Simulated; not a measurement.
**Molecular dynamics of CH7MoN3 (part 1 of 3)**

The run: molecular dynamics of CH7MoN3. Method and program: RKS r2SCAN/def2-SVP.

The geometry comes from this level: PBE0-D4/def2-TZVP.

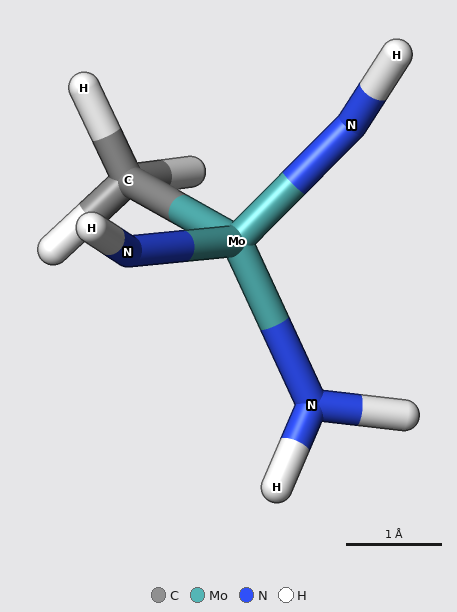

Figure 1. The starting structure (stick view, seen at a tilt). Sticks mark near contacts. Bond lengths as drawn: C–H 1.09 Å, C–Mo 2.12 Å, H–N 1.01 Å and Mo–N 1.73 to 1.94 Å.

Input:
```yaml
crystal:
  periodic: [false, false, false]
  atoms:
    - {symbol: C, position_ang: [-1.513608, 0.755295, 0.462880]}
    - {symbol: Mo, position_ang: [0.392026, -0.059253, 0.017474]}
    - {symbol: N, position_ang: [0.949499, -0.715473, 1.518862]}
    - {symbol: N, position_ang: [1.311984, 1.279194, -0.580504]}
    - {symbol: N, position_ang: [0.204490, -1.441996, -1.328843]}
    - {symbol: H, position_ang: [-2.164161, -0.038611, 0.838595]}
    - {symbol: H, position_ang: [-1.436435, 1.537773, 1.219695]}
    - {symbol: H, position_ang: [-1.942125, 1.183003, -0.447113]}
    - {symbol: H, position_ang: [1.578051, -0.779200, 2.307702]}
    - {symbol: H, position_ang: [2.072526, 1.944413, -0.559539]}
    - {symbol: H, position_ang: [0.209721, -2.427525, -1.110576]}
    - {symbol: H, position_ang: [0.414930, -1.292719, -2.304733]}
basis:
  gaussian: {orbitals: def2-SVP}
hamiltonian: {xc: {name: r2SCAN}}
md: {timestep: 2 fs, n_steps: 50, ensemble: nvt_langevin, temperature: 500, initial_velocities: maxwell_boltzmann, friction: 0.01, seed: 950}
```

Machine: 4 threads of Arm Neoverse V2, 23 GiB of memory available, shared host.

Launched with:
```bash
dft run in.yaml --threads 4 --pin off --events-out ev --progress --plain --max-ram 11315MiB
```

Output:
```
Functional definition: r2SCAN
  name "r2SCAN"
  cite "Furness, Kaplan, Ning, Perdew & Sun, J. Phys. Chem. Lett. 11, 8208 (2020) doi:10.1021/acs.jpclett.0c02405"
  cite "Furness, Kaplan, Ning, Perdew & Sun, J. Phys. Chem. Lett. 11, 9248 (2020) doi:10.1021/acs.jpclett.0c03077"
  parent r2scan
  parameter k0 = 0.174
  parameter k1 = 0.065
  parameter a1 = 4.9479
  exchange = r2scan_x(k0 = k0, k1 = k1, a1 = a1)
  correlation = r2scan_c
1383 factors; their error is unknown
mean field evaluation 1: about -7447.8602 eV, gradient 1.1e2 eV
mean field evaluation 2: about -7295.6814 eV, gradient 2.6e2 eV
mean field evaluation 4: about -7471.7322 eV, gradient 1.5e1 eV
mean field evaluation 8: about -7472.2176 eV, gradient 5.5e-1 eV
mean field evaluation 16: about -7472.1636 eV, gradient 2.3e-3 eV
mean field -7472.16356630 eV, -274.5969462473 hartree, gradient 1.0e-5 eV, S^2 0.000000; 0 other end points of the search recorded, 0 dependent functions left out
the calculation of the forces begins
reference -7472.16359497 eV, -274.5969473006 hartree; 24, 24 occupied and 98, 98 virtual orbitals, 1383 factors
md step     0: t =     0.00 fs  T =   458.3 K  F+E_penalty+E_count = -7472.16356630 eV  E_kin = 0.710930 eV  (33 SCF iters)
these checks for a lower state are left out or cut short: starts, cluster_reference, orbital_swaps, neighbouring_geometries, increment
1383 factors; their error is unknown
mean field -7471.61908545 eV, -274.5769369448 hartree, gradient 1.5e-5 eV, S^2 0.000000; 0 other end points of the search recorded, 0 dependent functions left out
the calculation of the forces begins
reference -7471.61911400 eV, -274.5769379941 hartree; 24, 24 occupied and 98, 98 virtual orbitals, 1383 factors
md step     1: t =     2.00 fs  T =   331.8 K  F+E_penalty+E_count = -7471.61908545 eV  E_kin = 0.514605 eV  (35 SCF iters)
[... from here on the SCF iterations and repeated set-up lines of each step are left out, up to the last step ...]
md step     2: t =     4.00 fs  T =   397.7 K  F+E_penalty+E_count = -7471.81890990 eV  E_kin = 0.616829 eV  (35 SCF iters)
md step     3: t =     6.00 fs  T =   301.3 K  F+E_penalty+E_count = -7471.65267964 eV  E_kin = 0.467379 eV  (36 SCF iters)
md step     4: t =     8.00 fs  T =   390.2 K  F+E_penalty+E_count = -7471.83721199 eV  E_kin = 0.605288 eV  (35 SCF iters)
md step     5: t =    10.00 fs  T =   279.1 K  F+E_penalty+E_count = -7471.42940635 eV  E_kin = 0.432926 eV  (35 SCF iters)
md step     6: t =    12.00 fs  T =   408.2 K  F+E_penalty+E_count = -7471.66920078 eV  E_kin = 0.633128 eV  (35 SCF iters)
md step     7: t =    14.00 fs  T =   264.4 K  F+E_penalty+E_count = -7471.49300002 eV  E_kin = 0.410127 eV  (37 SCF iters)
md step     8: t =    16.00 fs  T =   311.6 K  F+E_penalty+E_count = -7471.49096848 eV  E_kin = 0.483289 eV  (36 SCF iters)
md step     9: t =    18.00 fs  T =   268.1 K  F+E_penalty+E_count = -7471.51932539 eV  E_kin = 0.415804 eV  (37 SCF iters)
md step    10: t =    20.00 fs  T =   257.6 K  F+E_penalty+E_count = -7471.65306353 eV  E_kin = 0.399502 eV  (36 SCF iters)
md step    11: t =    22.00 fs  T =   266.0 K  F+E_penalty+E_count = -7471.56254787 eV  E_kin = 0.412603 eV  (37 SCF iters)
md step    12: t =    24.00 fs  T =   230.8 K  F+E_penalty+E_count = -7471.53255080 eV  E_kin = 0.357962 eV  (37 SCF iters)
md step    13: t =    26.00 fs  T =   313.0 K  F+E_penalty+E_count = -7471.74880417 eV  E_kin = 0.485509 eV  (36 SCF iters)
md step    14: t =    28.00 fs  T =   302.8 K  F+E_penalty+E_count = -7471.59273669 eV  E_kin = 0.469612 eV  (37 SCF iters)
md step    15: t =    30.00 fs  T =   341.4 K  F+E_penalty+E_count = -7471.67883165 eV  E_kin = 0.529490 eV  (35 SCF iters)
md step    16: t =    32.00 fs  T =   306.6 K  F+E_penalty+E_count = -7471.55751110 eV  E_kin = 0.475521 eV  (35 SCF iters)
md step    17: t =    34.00 fs  T =   381.4 K  F+E_penalty+E_count = -7471.60419361 eV  E_kin = 0.591674 eV  (37 SCF iters)
md step    18: t =    36.00 fs  T =   329.8 K  F+E_penalty+E_count = -7471.43854313 eV  E_kin = 0.511585 eV  (34 SCF iters)
md step    19: t =    38.00 fs  T =   374.8 K  F+E_penalty+E_count = -7471.61115046 eV  E_kin = 0.581318 eV  (36 SCF iters)
md step    20: t =    40.00 fs  T =   320.8 K  F+E_penalty+E_count = -7471.48255545 eV  E_kin = 0.497655 eV  (35 SCF iters)
md step    21: t =    42.00 fs  T =   365.0 K  F+E_penalty+E_count = -7471.48094682 eV  E_kin = 0.566152 eV  (36 SCF iters)
md step    22: t =    44.00 fs  T =   370.8 K  F+E_penalty+E_count = -7471.61052663 eV  E_kin = 0.575161 eV  (36 SCF iters)
md step    23: t =    46.00 fs  T =   327.0 K  F+E_penalty+E_count = -7471.45917323 eV  E_kin = 0.507142 eV  (36 SCF iters)
md step    24: t =    48.00 fs  T =   427.0 K  F+E_penalty+E_count = -7471.56583751 eV  E_kin = 0.662376 eV  (36 SCF iters)
md step    25: t =    50.00 fs  T =   418.1 K  F+E_penalty+E_count = -7471.40875286 eV  E_kin = 0.648490 eV  (37 SCF iters)
md step    26: t =    52.00 fs  T =   560.7 K  F+E_penalty+E_count = -7471.70308251 eV  E_kin = 0.869680 eV  (36 SCF iters)
md step    27: t =    54.00 fs  T =   515.9 K  F+E_penalty+E_count = -7471.49779609 eV  E_kin = 0.800257 eV  (35 SCF iters)
md step    28: t =    56.00 fs  T =   635.3 K  F+E_penalty+E_count = -7471.75925185 eV  E_kin = 0.985451 eV  (36 SCF iters)
md step    29: t =    58.00 fs  T =   523.2 K  F+E_penalty+E_count = -7471.54188334 eV  E_kin = 0.811527 eV  (36 SCF iters)
md step    30: t =    60.00 fs  T =   664.1 K  F+E_penalty+E_count = -7471.75724340 eV  E_kin = 1.030048 eV  (35 SCF iters)
md step    31: t =    62.00 fs  T =   606.9 K  F+E_penalty+E_count = -7471.68812027 eV  E_kin = 0.941301 eV  (36 SCF iters)
md step    32: t =    64.00 fs  T =   588.3 K  F+E_penalty+E_count = -7471.73697633 eV  E_kin = 0.912588 eV  (35 SCF iters)
md step    33: t =    66.00 fs  T =   520.7 K  F+E_penalty+E_count = -7471.54601530 eV  E_kin = 0.807629 eV  (34 SCF iters)
md step    34: t =    68.00 fs  T =   401.8 K  F+E_penalty+E_count = -7471.41606285 eV  E_kin = 0.623232 eV  (35 SCF iters)
md step    35: t =    70.00 fs  T =   492.1 K  F+E_penalty+E_count = -7471.53526590 eV  E_kin = 0.763380 eV  (36 SCF iters)
md step    36: t =    72.00 fs  T =   468.2 K  F+E_penalty+E_count = -7471.32212923 eV  E_kin = 0.726292 eV  (35 SCF iters)
md step    37: t =    74.00 fs  T =   508.9 K  F+E_penalty+E_count = -7471.44064523 eV  E_kin = 0.789308 eV  (35 SCF iters)
md step    38: t =    76.00 fs  T =   347.7 K  F+E_penalty+E_count = -7471.22194618 eV  E_kin = 0.539349 eV  (34 SCF iters)
md step    39: t =    78.00 fs  T =   445.9 K  F+E_penalty+E_count = -7471.50339080 eV  E_kin = 0.691571 eV  (36 SCF iters)
md step    40: t =    80.00 fs  T =   299.0 K  F+E_penalty+E_count = -7471.05429554 eV  E_kin = 0.463823 eV  (36 SCF iters)
md step    41: t =    82.00 fs  T =   445.7 K  F+E_penalty+E_count = -7471.36570059 eV  E_kin = 0.691329 eV  (34 SCF iters)
md step    42: t =    84.00 fs  T =   239.9 K  F+E_penalty+E_count = -7471.01629040 eV  E_kin = 0.372133 eV  (37 SCF iters)
md step    43: t =    86.00 fs  T =   381.5 K  F+E_penalty+E_count = -7471.20675519 eV  E_kin = 0.591700 eV  (37 SCF iters)
md step    44: t =    88.00 fs  T =   328.6 K  F+E_penalty+E_count = -7471.13493276 eV  E_kin = 0.509650 eV  (37 SCF iters)
md step    45: t =    90.00 fs  T =   348.9 K  F+E_penalty+E_count = -7471.25471023 eV  E_kin = 0.541246 eV  (36 SCF iters)
md step    46: t =    92.00 fs  T =   316.1 K  F+E_penalty+E_count = -7471.15706408 eV  E_kin = 0.490324 eV  (37 SCF iters)
md step    47: t =    94.00 fs  T =   300.4 K  F+E_penalty+E_count = -7471.09786493 eV  E_kin = 0.466000 eV  (37 SCF iters)
md step    48: t =    96.00 fs  T =   423.2 K  F+E_penalty+E_count = -7471.43426334 eV  E_kin = 0.656472 eV  (37 SCF iters)
md step    49: t =    98.00 fs  T =   341.3 K  F+E_penalty+E_count = -7471.03347666 eV  E_kin = 0.529398 eV  (37 SCF iters)
these checks for a lower state are left out or cut short: starts, cluster_reference, orbital_swaps, neighbouring_geometries, increment
1383 factors; their error is unknown
mean field evaluation 416: about -7471.4903 eV, gradient 1.0e-3 eV
mean field -7471.49033565 eV, -274.5722054772 hartree, gradient 9.5e-6 eV, S^2 0.000000; 0 other end points of the search recorded, 0 dependent functions left out
the calculation of the forces begins
reference -7471.49036283 eV, -274.5722064760 hartree; 24, 24 occupied and 98, 98 virtual orbitals, 1383 factors
1383 factors; their error is unknown
mean field -7471.49033565 eV, -274.5722054772 hartree, gradient 4.7e-5 eV, S^2 0.000000; 1 other end points of the search recorded, 0 dependent functions left out
the calculation of the forces begins
reference -7471.49036283 eV, -274.5722064760 hartree; 24, 24 occupied and 98, 98 virtual orbitals, 1383 factors
md step    50: t =   100.00 fs  T =   560.0 K  F+E_penalty+E_count = -7471.49033565 eV  E_kin = 0.868558 eV  (36 SCF iters)
```

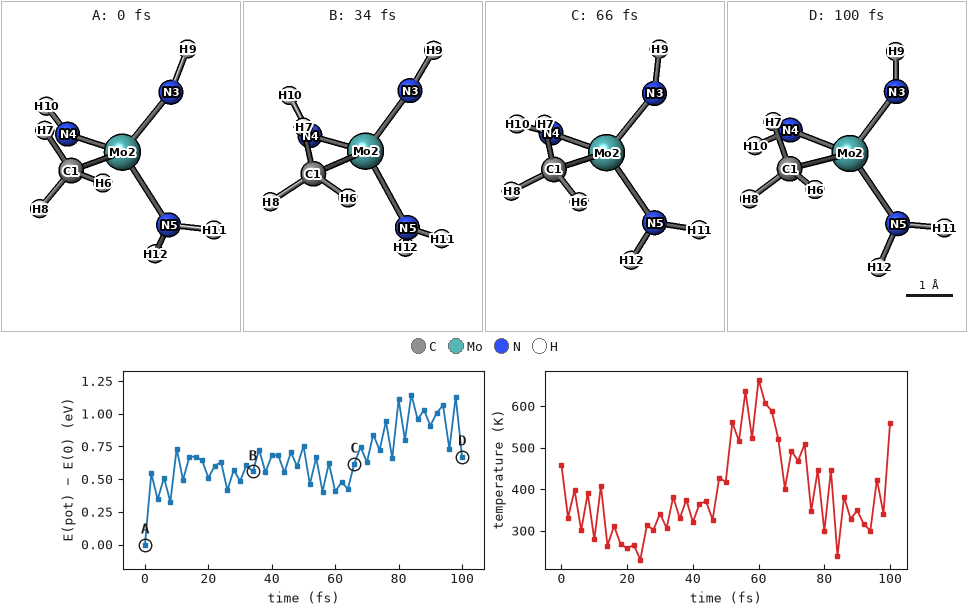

Figure 2. Frames of the molecular dynamics (ball-and-stick, seen at a tilt) above the curves, on which the letters mark them. The trajectory kept here has 51 frames over 100 fs. The temperature starts at 458 K, ranges from 231 to 664 K and averages 449 K over the second half. The potential energy ends 0.673 eV above its first value. After an unweighted best fit of the last frame on the first, the root-mean-square displacement is 0.32 Å, and H10 has moved furthest (0.53 Å).

```
Total energy: -7471.49036283 eV, -274.5722064760 hartree
Atom 0 at    -1.334247     1.157704    -0.088184 Å, force     1.200134     0.290254    -0.016129 eV/Å
Atom 1 at     0.469324    -0.137273    -0.152375 Å, force     0.125673     2.919104    -1.529027 eV/Å
Atom 2 at     0.795466    -0.611969     1.472106 Å, force    -0.467517    -1.036069     0.421913 eV/Å
Atom 3 at     1.597427     1.144379    -0.646976 Å, force     0.018244     0.097804    -1.845857 eV/Å
Atom 4 at     0.346240    -1.662242    -1.323449 Å, force    -0.981987    -0.363016    -1.574515 eV/Å
Atom 5 at    -2.227754     0.566039     0.077884 Å, force    -0.551595    -0.310392     0.134992 eV/Å
Atom 6 at    -1.182415     1.857312     0.786265 Å, force    -0.177372    -0.471045    -0.809771 eV/Å
Atom 7 at    -1.429019     1.736735    -1.049361 Å, force     0.086486    -0.345203     0.731590 eV/Å
Atom 8 at     1.619398    -0.360947     1.978262 Å, force     0.858521     0.416223     0.999485 eV/Å
Atom 9 at     2.023754     1.687847    -1.491210 Å, force    -0.749109    -1.234007     2.036462 eV/Å
Atom 10 at     0.328522    -2.643559    -1.042712 Å, force     0.095753     0.049595    -0.000526 eV/Å
Atom 11 at     0.098722    -1.602934    -2.352761 Å, force     0.542770    -0.013248     1.451383 eV/Å
Dipole moment:     0.070790    -0.262051    -0.532755 e Å
```

Trajectory as extended XYZ (Å, eV, eV/Å), 51 frames, from step=0 to step=50:
```
12
Properties=species:S:1:pos:R:3:forces:R:3 step=0 time_fs=0.0 energy=-7472.16357 temperature=458.3
C    -1.5136    0.7553    0.4629    0.2495  -0.1244  -0.0763
Mo    0.3920   -0.0593    0.0175   -0.5059  -0.1067  -0.1859
N     0.9495   -0.7155    1.5189   -0.0263  -0.1630   0.1858
N     1.3120    1.2792   -0.5805    0.0345   0.1788  -0.1714
N     0.2045   -1.4420   -1.3288   -0.1010   0.2401   0.2117
H    -2.1642   -0.0386    0.8386   -0.1945  -0.2278   0.1163
H    -1.4364    1.5378    1.2197    0.0111   0.2421   0.2319
H    -1.9421    1.1830   -0.4471   -0.1301   0.1329  -0.2627
H     1.5781   -0.7792    2.3077    0.2540  -0.0572   0.3431
H     2.0725    1.9444   -0.5595    0.3173   0.2902  -0.0229
H     0.2097   -2.4275   -1.1106    0.0060  -0.4206   0.0444
H     0.4149   -1.2927   -2.3047    0.0854   0.0153  -0.4141
12
Properties=species:S:1:pos:R:3:forces:R:3 step=1 time_fs=2.0 energy=-7471.61909 temperature=331.8
C    -1.5051    0.7561    0.4650    0.1337   0.2479  -0.2242
Mo    0.3937   -0.0584    0.0177   -0.7754  -0.3017  -0.5721
N     0.9436   -0.7120    1.5130    1.3295  -0.3917   2.1206
N     1.3153    1.2776   -0.5702   -4.4803  -3.5938  -0.3484
N     0.1960   -1.4272   -1.3418   -0.2627  -3.2595   0.3930
H    -2.1916   -0.0211    0.8027   -0.1753  -0.3450   0.2111
H    -1.4077    1.5196    1.2608   -0.1599   0.0048  -0.3321
H    -1.8975    1.1634   -0.4887    0.0471   0.2271   0.3261
H     1.5989   -0.7605    2.3426   -0.9384   0.0125  -1.1717
H     2.0185    1.8625   -0.5454    5.0445   4.2820   0.1112
H     0.1046   -2.5116   -1.0827    0.3214   3.1110  -0.7405
H     0.4770   -1.3568   -2.3248   -0.0844   0.0064   0.2269
12
Properties=species:S:1:pos:R:3:forces:R:3 step=2 time_fs=4.0 energy=-7471.81891 temperature=397.7
C    -1.4971    0.7578    0.4627   -0.2058   0.2544  -0.3259
Mo    0.3957   -0.0567    0.0186   -1.3193  -1.1550  -0.6180
N     0.9413   -0.7098    1.5123    0.7655  -0.3479   1.5178
N     1.3094    1.2641   -0.5620    2.7330   2.6825  -0.4554
N     0.1873   -1.4197   -1.3555   -0.3042  -3.0849   0.0229
H    -2.2237   -0.0120    0.7672    0.1202  -0.1131   0.1819
H    -1.3796    1.5070    1.2851   -0.3199  -0.1381  -0.6976
H    -1.8561    1.1551   -0.5258    0.1628   0.2712   0.8167
H     1.5692   -0.7448    2.3271   -0.2555  -0.0967  -0.3105
H     2.1513    1.9368   -0.5305   -1.6789  -1.2875  -0.0784
H     0.0103   -2.4831   -1.0787    0.5630   2.9020  -0.7054
H     0.5337   -1.4152   -2.3315   -0.2609   0.1131   0.6519
12
Properties=species:S:1:pos:R:3:forces:R:3 step=3 time_fs=6.0 energy=-7471.65268 temperature=301.3
C    -1.4914    0.7594    0.4576   -0.3737  -0.2301  -0.5373
Mo    0.3974   -0.0555    0.0189   -1.4468  -1.6737  -0.6480
N     0.9410   -0.7083    1.5169   -1.1205  -0.1436  -1.0442
N     1.3124    1.2558   -0.5602    4.1487   3.8751  -0.5409
N     0.1778   -1.4212   -1.3692    0.4619   1.0645  -0.6266
H    -2.2513   -0.0010    0.7362    0.3620   0.0712   0.1480
H    -1.3590    1.4883    1.2774   -0.3461   0.1801  -0.4038
H    -1.8107    1.1606   -0.5393    0.0802   0.3677   0.7677
H     1.5176   -0.7393    2.2944    1.5963  -0.2463   2.1646
H     2.2153    1.9579   -0.5287   -2.9378  -2.2504  -0.0862
H    -0.0642   -2.3455   -1.0976   -0.2221  -1.2534   0.4215
H     0.5750   -1.4625   -2.3167   -0.2020   0.2390   0.3852
12
Properties=species:S:1:pos:R:3:forces:R:3 step=4 time_fs=8.0 energy=-7471.83721 temperature=390.2
C    -1.4902    0.7612    0.4501   -0.0992  -0.7790  -0.7385
Mo    0.3986   -0.0558    0.0183   -1.0608  -1.3643  -0.8431
N     0.9375   -0.7062    1.5215    0.2728  -0.2129   0.8716
N     1.3280    1.2587   -0.5642    1.6631   1.7100  -0.3955
N     0.1689   -1.4182   -1.3823    1.0853   3.7602  -0.3433
H    -2.2643    0.0201    0.7112    0.2163  -0.0993   0.1734
H    -1.3525    1.4668    1.2529   -0.2203   0.7870   0.3533
H    -1.7674    1.1847   -0.5267   -0.1503   0.5277   0.1857
H     1.5269   -0.7513    2.3491    0.0834  -0.1378   0.0702
H     2.1547    1.8946   -0.5314   -0.7565  -0.5362  -0.0157
H    -0.1470   -2.2636   -1.0979   -1.2311  -3.8171   1.2262
H     0.5974   -1.4994   -2.2874    0.1974   0.1616  -0.5443
12
Properties=species:S:1:pos:R:3:forces:R:3 step=5 time_fs=10.0 energy=-7471.42941 temperature=279.1
C    -1.4906    0.7595    0.4397    0.2139  -0.6026   0.1036
Mo    0.3992   -0.0556    0.0168   -0.3755  -0.8394  -0.7593
N     0.9326   -0.7038    1.5316    1.1976  -0.2583   2.1501
N     1.3499    1.2664   -0.5668   -5.9968  -4.5477  -0.3830
N     0.1631   -1.4026   -1.3944   -1.3789  -1.6114   2.0495
H    -2.2754    0.0321    0.6939    0.1316  -0.1501   0.1247
H    -1.3590    1.4727    1.2454   -0.1826   0.5275   0.3015
H    -1.7387    1.2267   -0.4997   -0.3937   0.6710  -0.5638
H     1.5350   -0.7715    2.4137   -1.0506   0.0344  -1.6358
H     2.0580    1.8180   -0.5356    6.4019   5.0451   0.2812
H    -0.2692   -2.3365   -1.0437    1.1724   1.8471  -0.9399
H     0.6178   -1.5225   -2.2777    0.2606  -0.1155  -0.7287
12
Properties=species:S:1:pos:R:3:forces:R:3 step=6 time_fs=12.0 energy=-7471.66920 temperature=408.2
C    -1.4901    0.7532    0.4267    0.1043   0.5115   0.7030
Mo    0.4000   -0.0550    0.0148   -0.0668  -1.0432  -0.0245
N     0.9297   -0.7010    1.5493    0.3452  -0.0325   0.7201
N     1.3552    1.2608   -0.5681    2.1741   2.0124  -0.2046
N     0.1550   -1.3893   -1.4019   -1.3429  -2.5905   1.3628
H    -2.2933    0.0395    0.6851    0.2337  -0.0164  -0.0304
H    -1.3751    1.5007    1.2471   -0.1899  -0.2965  -0.3017
H    -1.7241    1.2910   -0.4886   -0.3955   0.2876  -0.4084
H     1.4908   -0.7911    2.4208   -0.4322   0.0063  -0.8083
H     2.2061    1.9368   -0.5388   -1.8474  -1.4997   0.0198
H    -0.3394   -2.3408   -1.0187    1.8121   2.7347  -1.4615
H     0.6489   -1.5380   -2.2932   -0.3948  -0.0736   0.4338
12
Properties=species:S:1:pos:R:3:forces:R:3 step=7 time_fs=14.0 energy=-7471.49300 temperature=264.4
C    -1.4885    0.7481    0.4146   -0.2847   1.4115   0.3125
Mo    0.4014   -0.0552    0.0132    0.3263  -0.8585   0.5255
N     0.9269   -0.6965    1.5666   -1.2103   0.3828  -1.9922
N     1.3630    1.2610   -0.5693    3.4383   3.0379  -0.2210
N     0.1449   -1.3814   -1.4066   -0.2612  -0.8216   0.5153
H    -2.3139    0.0533    0.6800    0.3574   0.0679  -0.2135
H    -1.4024    1.5119    1.2356   -0.0478  -0.5509  -0.3249
H    -1.7187    1.3629   -0.4877   -0.2433  -0.4364   0.1946
H     1.4261   -0.8121    2.4085    0.9070  -0.2520   1.3368
H     2.2830    2.0031   -0.5479   -3.3351  -2.7699   0.0676
H    -0.3357   -2.2467   -1.0460    0.8327   0.7580  -0.7188
H     0.6682   -1.5525   -2.2798   -0.4793   0.0312   0.5181
```

Time and hardware: the run behind this (12 atoms in its input) needed 2.7 min (wall time) on 4 threads of Arm Neoverse V2. The machine was shared, and the program was a development build.
